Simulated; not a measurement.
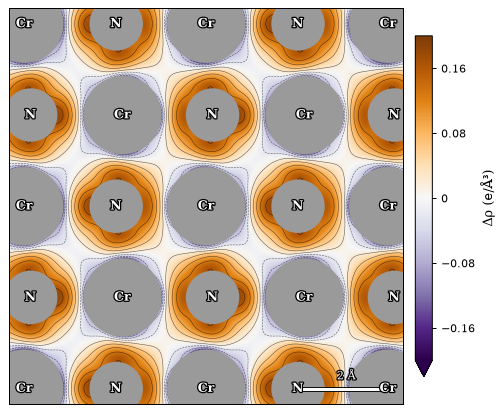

CrN. Density of the crystal less the sum of free-atom densities: a map on the (11̄0) plane of the conventional cell of the magnetic structure, with grey discs over the atomic cores. Cores are masked to 0.9 Å (Cr) and 0.6 Å (N).

Space group P4/nmm; spin-polarised. Net moment 0.0 μB in the 8-atom cell of the calculation; other magnetic orders weren't tried. The cell comes from a database of computed structures, not from a measurement.

These are results of DFT PBE, scalar-relativistic, plane waves, PAW, not measurements.

In a PAW calculation such maps are meaningful between the atoms, not at the nuclei.

Input

```
crystal:
  lattice:
    - [2.9323028812, 0.0, 0.0]
    - [0.0, 2.9323028812, 0.0]
    - [0.0, 0.0, 8.2693060001]
  atoms:
    - { symbol: Cr, position: [0.0, 0.5, 0.8650885], spin: -3.0 }
    - { symbol: Cr, position: [0.5, 0.0, 0.1349115], spin: -3.0 }
    - { symbol: Cr, position: [0.0, 0.5, 0.3650315], spin: 3.0 }
    - { symbol: Cr, position: [0.5, 0.0, 0.6349685], spin: 3.0 }
    - { symbol: "N", position: [0.5, 0.0, 0.8824915] }
    - { symbol: "N", position: [0.0, 0.5, 0.1175085] }
    - { symbol: "N", position: [0.5, 0.0, 0.3825135] }
    - { symbol: "N", position: [0.0, 0.5, 0.6174865] }
magnetization:
  spin_polarized: true
basis:
  ecutwfc: 420
  fft_grid_basis: typed
kpoints:
  mp_grid: { grid: [8, 8, 4] }
hamiltonian:
  xc: pbe
scf:
  occupations: { method: gaussian, width: 0.05 }
output:
  forces: true
  stress: true
  eigenvalues: true
  bader: true
  write_density: true
  volumetric_format: npy
  populations: true
  elf: true
```

Run with:

```sh
dft run input.yaml --threads 2 --pin off --max-ram 4096MiB --backend cpu --events-out ev --progress --plain --runs-dir out
```

The picture shows the conventional cell of the magnetic structure (a = 2.93 Å, b = 2.93 Å, c = 8.27 Å, α = 90.00°, β = 90.00°, γ = 90.00°).

**Describe the bonding charge.**

Cr–N (2.05 Å): Δρ is +0.04 e/Å³ at the midpoint (close to a masked core, so read it with care).
Cr–Cr (2.81 Å): Δρ is +0.006 e/Å³ at the midpoint.
Over the whole cell, outside the masked cores, the largest gain lies at the edge of the masked core of N, and the largest loss lies at the edge of the masked core of Cr.
The rearranged charge, half the integral of |Δρ|, is about 0.27 e an atom.
Bader charges: Cr +1.49 and N −1.49 e.

**Metal or insulator at this level?**

It is metallic at this level of theory.

The run behind this (8 atoms in its input) needed 35 s of wall time on 2 threads of Arm Neoverse V2, with a peak memory of 0.59 GiB. The host was shared, so the time is rough. The program was a development build.
